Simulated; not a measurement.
**Al24RuN24O4: geometry relaxation (part 1 of 5)**

The run: geometry relaxation of Al24RuN24O4 (slab, 53 atoms in the cell). Method and program: DFT PBE+D3(BJ), scalar-relativistic, plane waves, PAW, no spin polarisation.

The structure derives from an entry of the Crystallography Open Database. The input holds or restrains some coordinates. Forces given for the steps count only the free coordinates. It belongs to a series of runs on one base structure; here: 1 RuO4 a cell, donor, over a hollow N-Al-N site.

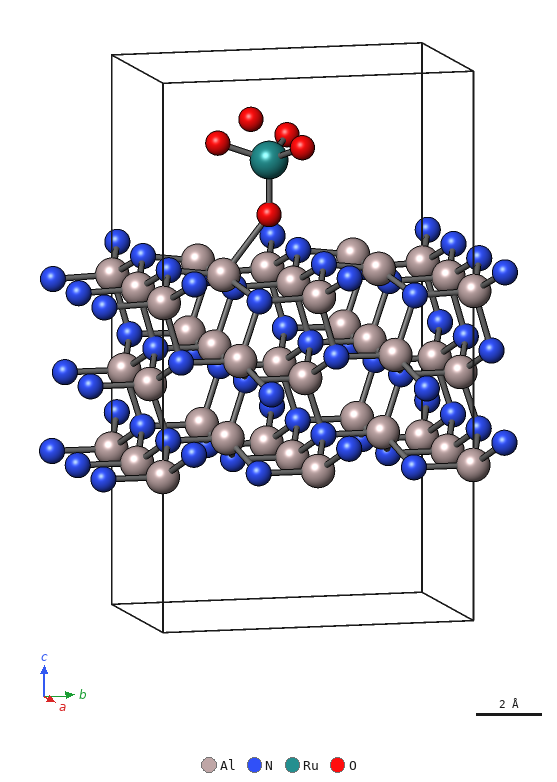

*The structure as given in the input (ball-and-stick view of the cell of the calculation, with the vacuum cut short, seen slightly off an axis; bonded neighbours outside the cell are drawn too). An atom can appear more than once, as a periodic image.*

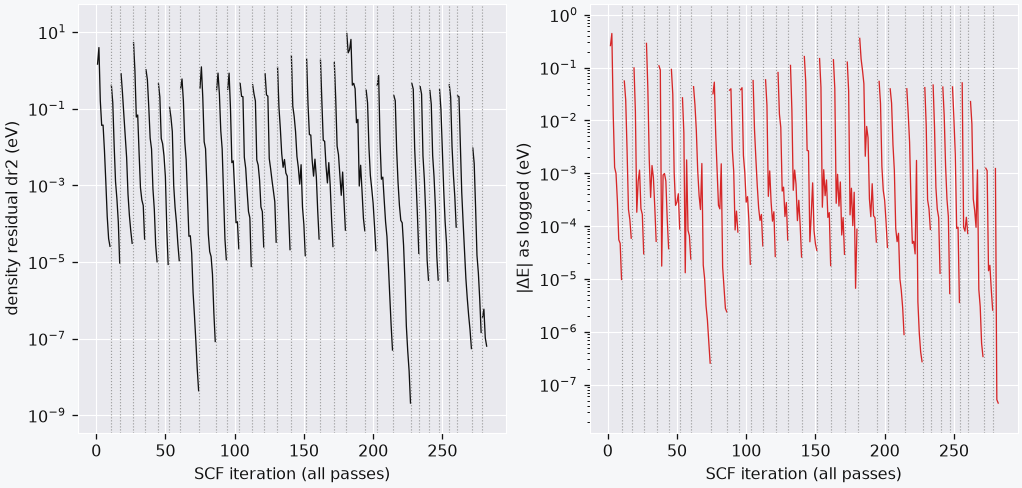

*Convergence of the self-consistent field: density residual dr2 and size of the energy change against the SCF iteration. The dotted lines part the SCF passes of the relaxation: geometry steps, rejected trials and re-solves on a re-selected basis.*

The 31 passes take 4 to 14 iterations each, 282 in all.

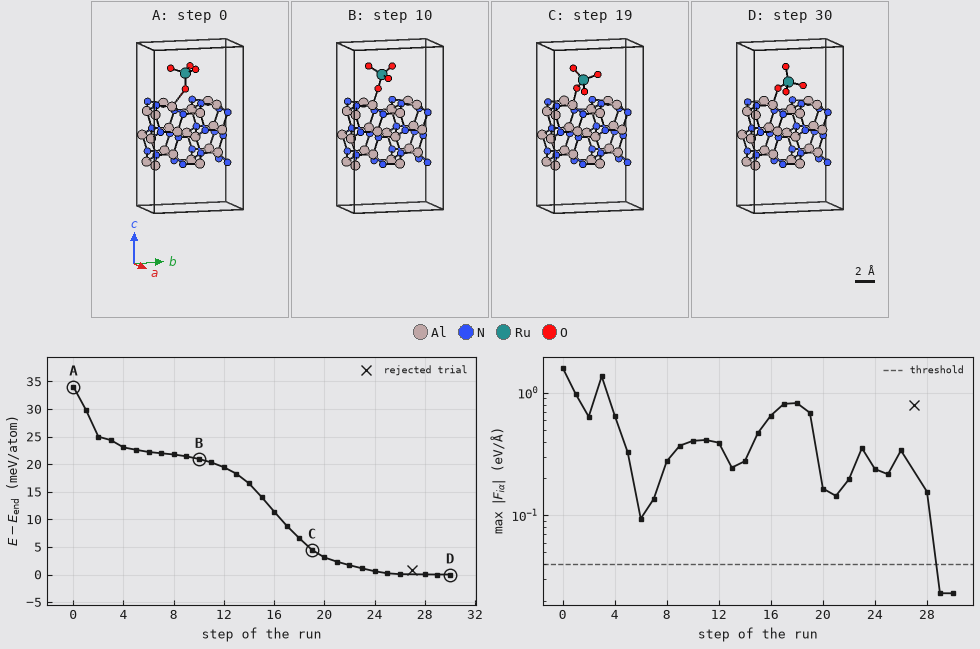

*Frames of the restrained relaxation (ball-and-stick view of the cell of the calculation, with the vacuum cut short (origin shifted), seen slightly off an axis) above the curves, on which the letters mark them (the first geometry is step 0 here and step 1 in the log).*

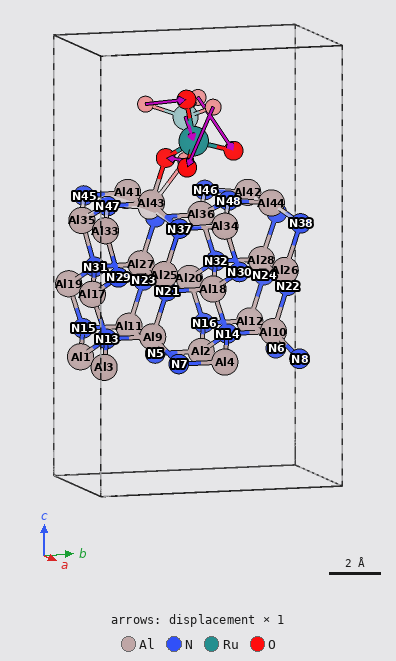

*Start (faint) and end (solid) with the displacements as pink arrows, at true length (ball-and-stick view of the cell of the calculation, with the vacuum cut short (origin shifted), seen slightly off an axis).*

The atom that moves furthest is O51 (3.07 Å). By element the largest moves are O 3.07 Å, Ru 1.32 Å, Al 0.21 Å, N 0.06 Å. The cell stays as it was. Among the contacts that change: Al41–O50 4.783 → 1.874 Å, Al43–O53 2.384 → 1.874 Å, Ru49–O50 1.710 → 1.786 Å, Al25–N37 1.949 → 1.899 Å. New bonds form: Al41–O50 (4.78 → 1.87 Å). Among the angles that change: N37–Al43–O53 82.4° → 105.2°, Al43–O53–Ru49 143.4° → 128.1°, N47–Al43–O53 117.0° → 108.4°. The energy falls by 34.1 meV per atom in 30 geometry steps. Largest force component: 1.6 eV/Å at the start, 0.023 eV/Å at the end. The line search rejected the trial step at point 27 (counted from 0) and went back. (Atoms are counted from 1 in the order of the input.)

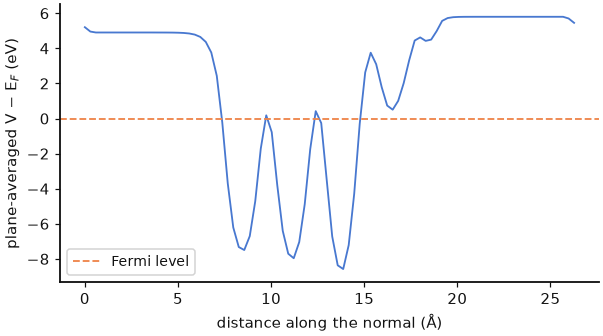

*Plane average of the electrostatic potential energy of an electron across the cell, from the Fermi level.*

The vacuum level lies 5.80 eV above the Fermi level on the upper side and 4.90 eV on the lower.

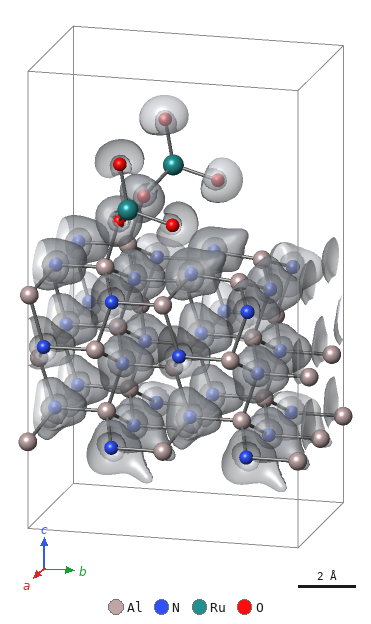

*Isosurface of the electron localisation function at 0.75 (grey), seen slightly off an axis. Only the valence region is drawn (cores and ρ < 0.01 e/Å³ removed). Sticks mark near contacts.*

Values along the shortest contacts: Ru–O (1.69 Å): the ELF is about 0.40 at the midpoint. Al–N (1.78 Å): the ELF is about 0.85 at the midpoint. In a PAW calculation such maps are meaningful between the atoms, not at the nuclei.

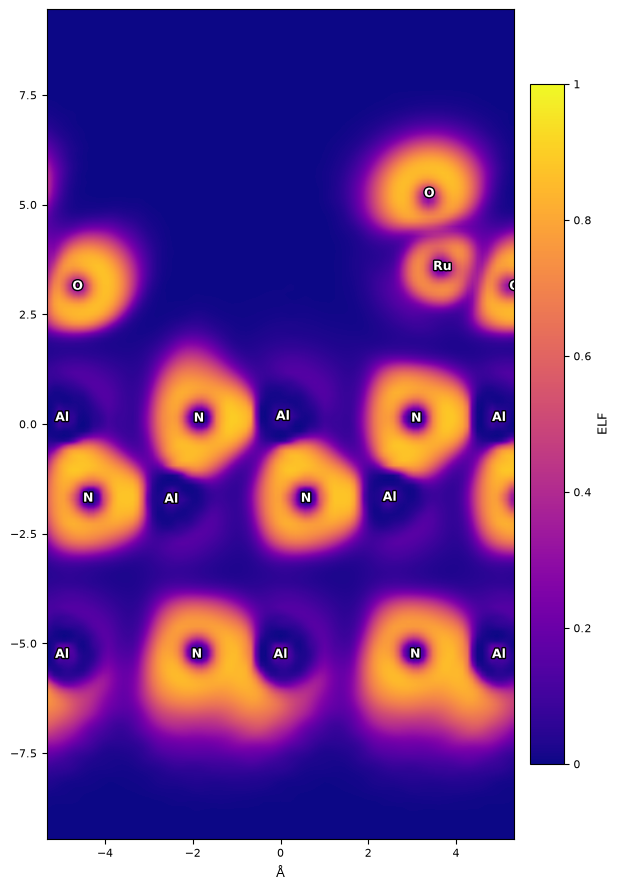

*Electron localisation function on the (100) plane of the calculation cell, a cut from vacuum to vacuum.*

The section cuts through Al, N, Ru and O sites. Ru–O (1.69 Å): the ELF is about 0.40 at the midpoint. Al–N (1.89 Å): the ELF is about 0.90 at the midpoint. The strong features right at Ru lie inside the PAW spheres (semicore, d or f shells) and say nothing about bonding.

These pictures come from the run below.

Input
```yaml
crystal:
  lattice:
    - [6.2188310357, 0.0, 0.0]
    - [0.0, 9.957569126, 0.0]
    - [0.0, 0.0, 26.5632766019]
  atoms:
    - { symbol: Al, position: [0.5, 0.9992212451, 0.3011676655] }
    - { symbol: Al, position: [0.5, 0.4992212451, 0.3011676655] }
    - { symbol: Al, position: [0.0, 0.9992212451, 0.3011676655] }
    - { symbol: Al, position: [0.0, 0.4992212451, 0.3011676655] }
    - { symbol: "N", position: [0.5, 0.3082787549, 0.3011676655] }
    - { symbol: "N", position: [0.5, 0.8082787549, 0.3011676655] }
    - { symbol: "N", position: [0.0, 0.3082787549, 0.3011676655] }
    - { symbol: "N", position: [0.0, 0.8082787549, 0.3011676655] }
    - { symbol: Al, position: [0.75, 0.2492212451, 0.3349590894] }
    - { symbol: Al, position: [0.75, 0.7492212451, 0.3349590894] }
    - { symbol: Al, position: [0.25, 0.2492212451, 0.3349590894] }
    - { symbol: Al, position: [0.25, 0.7492212451, 0.3349590894] }
    - { symbol: "N", position: [0.75, 0.0582787549, 0.3349590894] }
    - { symbol: "N", position: [0.75, 0.5582787549, 0.3349590894] }
    - { symbol: "N", position: [0.25, 0.0582787549, 0.3349590894] }
    - { symbol: "N", position: [0.25, 0.5582787549, 0.3349590894] }
    - { symbol: Al, position: [0.75, 0.9992212451, 0.4025419375] }
    - { symbol: Al, position: [0.75, 0.4992212451, 0.4025419375] }
    - { symbol: Al, position: [0.25, 0.9992212451, 0.4025419375] }
    - { symbol: Al, position: [0.25, 0.4992212451, 0.4025419375] }
    - { symbol: "N", position: [0.75, 0.3082787549, 0.4025419375] }
    - { symbol: "N", position: [0.75, 0.8082787549, 0.4025419375] }
    - { symbol: "N", position: [0.25, 0.3082787549, 0.4025419375] }
    - { symbol: "N", position: [0.25, 0.8082787549, 0.4025419375] }
    - { symbol: Al, position: [0.0, 0.248273788, 0.4345226132] }
    - { symbol: Al, position: [0.0, 0.748273788, 0.4345226132] }
    - { symbol: Al, position: [0.5, 0.248273788, 0.4345226132] }
    - { symbol: Al, position: [0.5, 0.748273788, 0.4345226132] }
    - { symbol: "N", position: [0.0, 0.0580986711, 0.4353619764] }
    - { symbol: "N", position: [0.0, 0.5580986711, 0.4353619764] }
    - { symbol: "N", position: [0.5, 0.0580986711, 0.4353619764] }
    - { symbol: "N", position: [0.5, 0.5580986711, 0.4353619764] }
    - { symbol: Al, position: [0.0, 1.0021905854, 0.5064462285] }
    - { symbol: Al, position: [0.0, 0.5021905854, 0.5064462285] }
    - { symbol: Al, position: [0.5, 1.0021905854, 0.5064462285] }
    - { symbol: Al, position: [0.5, 0.5021905854, 0.5064462285] }
    - { symbol: "N", position: [0.0, 0.3113266614, 0.5039860302] }
    - { symbol: "N", position: [0.0, 0.8113266614, 0.5039860302] }
    - { symbol: "N", position: [0.5, 0.3113266614, 0.5039860302] }
    - { symbol: "N", position: [0.5, 0.8113266614, 0.5039860302] }
    - { symbol: Al, position: [0.25, 0.2363560511, 0.5278841653] }
    - { symbol: Al, position: [0.25, 0.7363560511, 0.5278841653] }
    - { symbol: Al, position: [0.75, 0.2363560511, 0.5278841653] }
    - { symbol: Al, position: [0.75, 0.7363560511, 0.5278841653] }
    - { symbol: "N", position: [0.25, 0.0599527475, 0.5359493978] }
    - { symbol: "N", position: [0.25, 0.5599527475, 0.5359493978] }
    - { symbol: "N", position: [0.75, 0.0599527475, 0.5359493978] }
    - { symbol: "N", position: [0.75, 0.5599527475, 0.5359493978] }
    - { symbol: Ru, position: [0.8333333333, 0.36921182, 0.6643221151] }
    - { symbol: O, position: [1.0683915413, 0.4374898611, 0.6857803113] }
    - { symbol: O, position: [0.6211165304, 0.4622062534, 0.6857803113] }
    - { symbol: O, position: [0.8104919283, 0.2079393455, 0.6857803113] }
    - { symbol: O, position: [0.8333333333, 0.36921182, 0.5999475267] }
basis:
  ecutwfc: 420
kpoints:
  mp_grid: { grid: [3, 2, 1] }
hamiltonian:
  xc: pbe
  dispersion: d3bj
scf:
  occupations: { method: gaussian, width: 0.05 }
output:
  forces: true
  eigenvalues: true
  write_density: true
  write_potential: true
  elf: true
  volumetric_format: npy
relax:
  adjacent_minimum: "off"
  f_tol: 0.04
  max_steps: 100
  constraints:
    - { sites: [0, 1, 2, 3, 4, 5, 6, 7, 8, 9, 10, 11, 12, 13, 14, 15, 16, 17, 18, 19, 20, 21, 22, 23] }
efield:
  axis: 3
  dipole_correction: true
  ramp_width: 0.04
```

Run as:
```bash
dft run input.yaml --threads 4 --pin off --max-ram 10240MiB --backend cpu --events-out ev --progress --plain --runs-dir out
```

Log
```
Engine: dft, aarch64-unknown-linux-gnu
Pseudopotentials: kind: paw
Pseudopotential: Al, paw, valence charge 3, recommended cutoff 420 eV (normal), Al.paw
Pseudopotential: N, paw, valence charge 5, recommended cutoff 420 eV (normal), N.paw
Pseudopotential: Ru, paw, valence charge 16, recommended cutoff 420 eV (normal), Ru.paw
Pseudopotential: O, paw, valence charge 6, recommended cutoff 420 eV (normal), O.paw
Functional definition: PBE
  parameter kappa = 0.804
  parameter beta = 0.06672455060314922
  exchange = pbe_x(kappa = kappa, mu = beta*pi^2/3)
  correlation = pbe_c(beta = beta)
Crystal: 53 atoms, lattice volume = 1644.916 Å³
Basis set: ecut = 420 eV, 32249 PW (Γ), exchange–correlation on 90×144×360 points (8 copies of the dense FFT grid, shifted against one another)
Bands: 169, of which v1, the nominal top of the filled ones, is band 116 counted from 1 (115 counted from 0)
Symmetry: 1 space group operations
Space group: P1 (ITA 1), of the structure as read, at distance tolerance 1.2e-4 Å
k-points: 4 of 6 (time reversal used)
Non-local potential: Al, projectors of the file, l = 0: 2, l = 1: 2, l = 2: 1
Non-local potential: N, projectors of the file, l = 0: 2, l = 1: 2, l = 2: 1
Non-local potential: Ru, projectors of the file, l = 0: 3, l = 1: 2, l = 2: 2, l = 3: 1
Non-local potential: O, projectors of the file, l = 0: 2, l = 1: 2, l = 2: 1
PAW form: soft (Blöchl's): semilocal exchange-correlation on the pseudo side does not see the compensation charge
PAW one-centre angular grid: Al, 110 points (default); XC on 64 Gauss nodes
PAW one-centre angular grid: N, 110 points (default); XC on 64 Gauss nodes
PAW one-centre angular grid: Ru, 590 points (default); XC on 64 Gauss nodes
PAW one-centre angular grid: O, 110 points (default); XC on 64 Gauss nodes
Initial density: superposition of atomic densities (neutral atoms: chi_scale 0, normalization atom), corrected by the library's trained network
Initial wavefunctions: pseudopotential atomic-orbital guess
Functional: x = pbe(κ = 0.804, μ = 0.2195149727645171), c = pbe(β = 0.06672455060314922)
```

Run time: the PBE+D3(BJ) relaxation behind this (53 atoms in its input) needed 34 min of wall time on 4 threads of Arm Neoverse V2, with a peak memory of 4.2 GiB. The host was shared with other jobs. The program was a development build.
